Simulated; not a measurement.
Single-point calculation, with input and output: Si

Si (I4/mmm, 4 atoms in the cell), computed with DFT PBE, scalar-relativistic, plane waves, PAW; levels and slopes on a dense k mesh at the converged density, no spin polarisation.

The structure derives from a Materials Project entry. Figures and captions count atoms from 1; the log counts them from 0 in places.

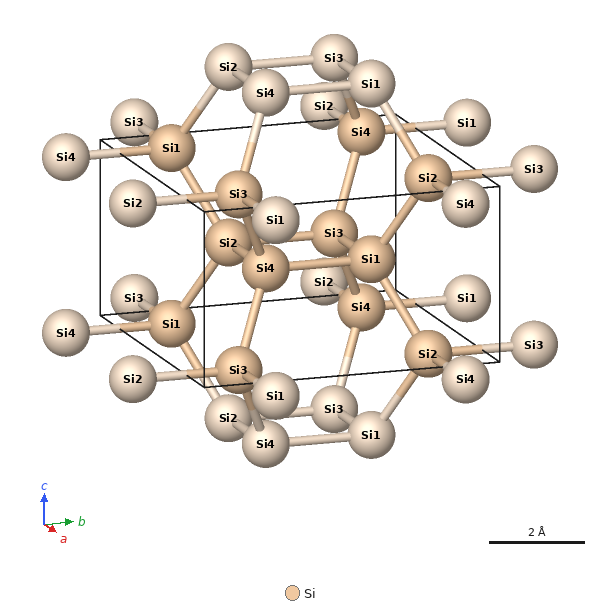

Fig. 1: The structure as given in the input (ball-and-stick view of the cell 2 times as large as that of the calculation, set on its symmetry axes, seen slightly off an axis; neighbours outside the cell are drawn fainter; atoms are numbered from 1 in the order of the input). Near neighbours in the crystal (not all of them lie inside the picture): Si has 4 Si at 2.34 to 2.38 Å.

### The input
```yaml
crystal:
  lattice:
    - [-3.32544429, 3.32544429, 1.92238566]
    - [3.32544429, -3.32544429, 1.92238566]
    - [3.32544429, 3.32544429, -1.92238566]
  atoms:
    - { symbol: Si, position: [0.17880106, 0.17880106, 0.35760212] }
    - { symbol: Si, position: [0.82119894, 0.82119894, 0.64239788] }
    - { symbol: Si, position: [0.17880106, 0.82119894, 0.0] }
    - { symbol: Si, position: [0.82119894, 0.17880106, 0.0] }
basis:
  ecutwfc: 420
kpoints:
  mp_grid: { grid: [12, 12, 12] }
hamiltonian:
  xc: pbe
scf:
  occupations: { method: gaussian, width: 0.05 }
output:
  forces: true
  eigenvalues: true
  eigenstates:
    nscf_kmesh: { grid: [24, 24, 24] }
    top_band: c6
    de_dk: true
    localisation: false
  stress: true
checkpoint:
  write: ck
  compress: false
  write_wavefunctions: false
  write_every: 100000
```

Command:
```bash
dft run input.yaml --threads 1 --pin off --max-ram 3072MiB --backend cpu --events-out ev --progress --plain --runs-dir out
```

### Output
```
Engine: dft, aarch64-unknown-linux-gnu
Pseudopotentials: kind: paw
Pseudopotential: Si, paw, valence charge 4, recommended cutoff 420 eV (normal), Si.paw
Functional definition: PBE
  parameter kappa = 0.804
  parameter beta = 0.06672455060314922
  exchange = pbe_x(kappa = kappa, mu = beta*pi^2/3)
  correlation = pbe_c(beta = beta)
Crystal: 4 atoms, lattice volume = 85.035 Å³
Basis set: ecut = 420 eV, 1655 PW (Γ), exchange–correlation on 72×72×72 points (8 copies of the dense FFT grid, shifted against one another)
Bands: 12, of which v1, the nominal top of the filled ones, is band 8 counted from 1 (7 counted from 0)
Symmetry: 16 space group operations
Space group: I4/mmm (ITA 139), of the structure as read, at distance tolerance 4.4e-5 Å
k-points: 163 of 1728
Non-local potential: Si, projectors of the file, l = 0: 2, l = 1: 2, l = 2: 2
PAW form: soft (Blöchl's): semilocal exchange-correlation on the pseudo side does not see the compensation charge
PAW one-centre angular grid: Si, 110 points (default); XC on 64 Gauss nodes
Initial density: superposition of atomic densities (neutral atoms: chi_scale 0, normalization atom), corrected by the library's trained network
Initial wavefunctions: pseudopotential atomic-orbital guess
Functional: x = pbe(κ = 0.804, μ = 0.2195149727645171), c = pbe(β = 0.06672455060314922)
SCF iter   1: F=—  HF=-2542.831402 eV  |F-HF|=—  |Δ(HF+E_count)|=         —  Δρ=1.55e-3  dr2=3.74e-3  ethr=1.77e-3  ⟨swp⟩=6.2  Hψ=14290  notcnv=0
preconditioner: auto → none  [insulator: Δε(μ)=0.256 eV  Ē_g=7.749 eV  σ=0.050 eV  W_gap=1.00  n_scr=16 (ndim 8)  ℏωp=16.1 eV  f_vac=0.000  D(μ)=0.00/eV (n_scr^D=0)  ε∞_Penn≈5.3]
SCF iter   2: F=—  HF=-2542.831426 eV  |F-HF|=—  |Δ(HF+E_count)|=   2.42e-5  Δρ=7.01e-4  dr2=4.04e-4  ethr=2.34e-5  ⟨swp⟩=2.1  Hψ=4465  notcnv=0
SCF iter   3: F=—  HF=-2542.831577 eV  |F-HF|=—  |Δ(HF+E_count)|=   1.50e-4  Δρ=2.94e-4  dr2=5.87e-5  ethr=2.52e-6  ⟨swp⟩=2.6  Hψ=3351  notcnv=0
SCF iter   4: F=—  HF=-2542.831672 eV  |F-HF|=—  |Δ(HF+E_count)|=   9.55e-5  Δρ=4.84e-5  dr2=1.51e-6  ethr=3.67e-7  ⟨swp⟩=2.1  Hψ=3165  notcnv=0
SCF iter   5: F=—  HF=-2542.831677 eV  |F-HF|=—  |Δ(HF+E_count)|=   4.53e-6  Δρ=4.16e-6  dr2=1.98e-8  ethr=9.45e-9  ⟨swp⟩=2.0  Hψ=3244  notcnv=0
SCF iter   6: F=—  HF=-2542.831677 eV  |F-HF|=—  |Δ(HF+E_count)|=   3.87e-8  Δρ=6.41e-7  dr2=2.59e-10  ethr=1.23e-10  ⟨swp⟩=2.0  Hψ=3226  notcnv=0
SCF iter   7: F=—  HF=-2542.831677 eV  |F-HF|=—  |Δ(HF+E_count)|=  9.07e-10  Δρ=1.00e-7  dr2=1.32e-11  ethr=1.00e-12  ⟨swp⟩=6.7  Hψ=9631  notcnv=0
SCF iter   8: F=-2542.831677 eV  HF=-2542.831677 eV  |F-HF|=9.09e-13  |Δ(HF+E_count)|=  5.00e-12  Δρ=1.61e-8  dr2=1.92e-13  ethr=1.00e-12  ⟨swp⟩=5.3  Hψ=7874  notcnv=0
SCF 1 converged in 8 iterations: F = -2542.831677 eV  dr2 = 1.92e-13
  greatest PAW one-centre occupation: 0.636 electrons in one spin orbital (limit 2), on the Si atom at site 3 (counted from 0), in its partial waves of l = 0
```

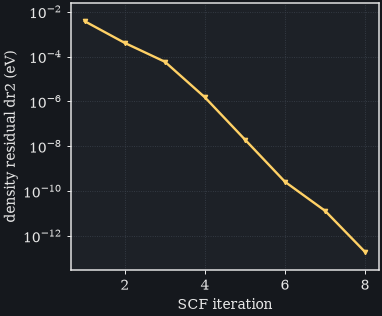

Fig. 2: Convergence of the self-consistent field: density residual dr2 against the SCF iteration. The residual falls at every step.

```
NSCF: frozen V_eff on 1063 k-points
SCF converged after 8 iterations
Free energy (F): -2542.831677 eV
Harris-Foulkes:  -2542.831677 eV  (|F-HF|=9.09e-13)
Internal energy: -2542.831677 eV  (E = F + TS)
E sigma→0 (E₀):  -2542.831677 eV
Entropy (-TS):   -0.000000 eV (-0.000 meV/atom)
Fermi energy:    5.958772 eV
--- Per-component energies (eV) ---
  E_band       = 9.896973
  E_kinetic    = 160.959530
  E_local      = -138.704468  (includes V_loc(G=0)·N_el)
  E_nonlocal   = 103.908599
  E_hartree    = 40.039457
  E_xc         = -220.436480
  E_vxc        = -186.507643  (∫ρ·V_xc dr)
  E_paw        = -2051.066998  (= ΣΔE_a)
  E_vpaw       = -9.837984  (= ΣTr[D̂ρ^β])
  E_aug_tail   = 0.000025  (compensation charges beyond the density's cutoff)
  E_ewald      = -437.531341
  E_smearing   = -0.000000  (= −TS)
  E_closure    = 0.000000  (closes the sum)
  Σ components = -2542.831677   (vs F -2542.831677, Δ=0.00e0)
--- Forces (eV/Å), atoms counted from 1 ---
  atom   1  Si    -0.00600095    -0.00600095     0.00000000
  atom   2  Si     0.00600095     0.00600095     0.00000000
  atom   3  Si     0.00600095    -0.00600095    -0.00000000
  atom   4  Si    -0.00600095     0.00600095    -0.00000000
  max |Σ_I F_I| component: 4.58e-17 eV/Å
--- Stress (GPa, compression-positive) ---
        1.381812       0.000000       0.000000
        0.000000       1.381812       0.000000
        0.000000       0.000000       1.341387
  P = ⅓ Tr σ = 1.3683 GPa (13.683 kbar)
--- Band table (eV; the first three rows and the last of 163) ---
  k-point 0: bands = ["-6.2200", "-2.0002", "0.2594", "0.2594", "2.0741", "4.3351", "4.3351", "5.2691", "7.2516", "7.4209", "7.4209", "8.1348"]
  k-point 1: bands = ["-6.1818", "-2.1651", "0.2685", "0.2895", "2.2778", "4.2895", "4.3259", "5.0174", "7.2077", "7.3742", "7.7103", "8.0830"]
  k-point 2: bands = ["-6.0681", "-2.5768", "0.3034", "0.3772", "2.7739", "4.1765", "4.3012", "4.4980", "6.8524", "7.7174", "7.9606", "7.9752"]
  k-point 162: bands = ["-4.0215", "-4.0215", "-3.3206", "0.8338", "2.8896", "5.5992", "5.8295", "5.8295", "6.2162", "9.0354", "9.3070", "9.8426"]
--- Fermi surface from the table of eigenstates not read: on its mesh, or on one of the eight of every second point, the electrons fill whole bands (an insulator's do; a metal wants a denser output.eigenstates.nscf_kmesh) ---
```

### Key numbers

| quantity | value |
| --- | --- |
| outcome | converged |
| space group (tolerance 0.01 Å) | I4/mmm (139) |
| electrons treated | 16 |
| free energy | −2542.8317 eV |
| Fermi energy | 5.959 eV |
| band gap | 0.26 eV |
| pressure | 1.37 GPa |
| largest force (length of the vector) | 0.008 eV/Å |
| hardware | 1 thread of Arm Neoverse V1, 24 GiB of memory available, shared host |
| wall time | 58 s |
| peak memory | 0.84 GiB |
